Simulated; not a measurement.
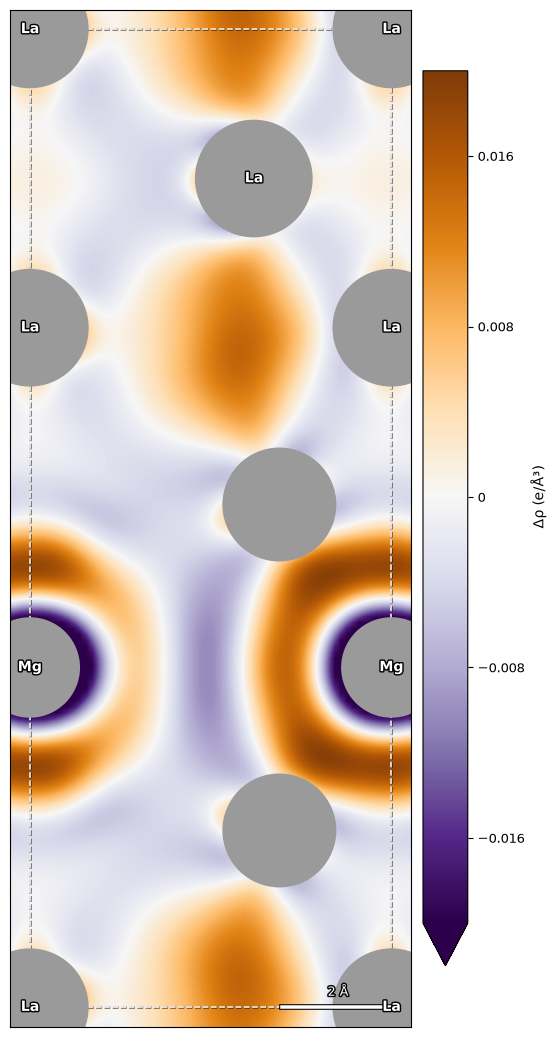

Figure 1: La5Mg. Density of the crystal less the densities of its Mg sublattice and of the rest (La), each computed alone with the atoms in place (the rest without spin, the Mg sublattice without): a map on the (100) plane of the conventional cell, with grey discs over the atomic cores. Cores are masked to 1.0 Å (La) and 0.9 Å (Mg).

Space group R32; the calculation finds a residual pressure of about −2 GPa at this fixed cell. The cell comes from a database of computed structures, not from a measurement.

Theory: DFT PBEsol, scalar-relativistic, plane waves, PAW.

In a PAW calculation such maps are meaningful between the atoms, not at the nuclei.

**How does charge move when the Mg sublattice is put in?**

Over the whole cell, outside the masked cores, the largest gain, 0.019 e/Å³, lies 1.6 Å from a lanthanum nucleus and 2.0 Å from a magnesium one, and the largest loss lies at the edge of the masked core of Mg.
- About 0.6 e is rearranged for each Mg atom.
- By Bader's partition Mg carries −0.18 e, so little net charge passes. Among metals such charges hang on how the charge between the atoms is shared out.

**What is E(crystal) − E(Mg sublattice) − E(rest) for each Mg atom?**

E(crystal) − E(Mg sublattice) − E(rest) is −3.6 eV for each Mg atom (negative: bound). The references are the frozen sublattices, not the elements, so this isn't a formation energy. A moment in a sublattice run without spin would make it less negative.

Run times: 54 s (whole crystal), 41 s (the rest) and 4.9 s (sublattice Mg), on 2 threads of Arm Neoverse N1, on a shared host.
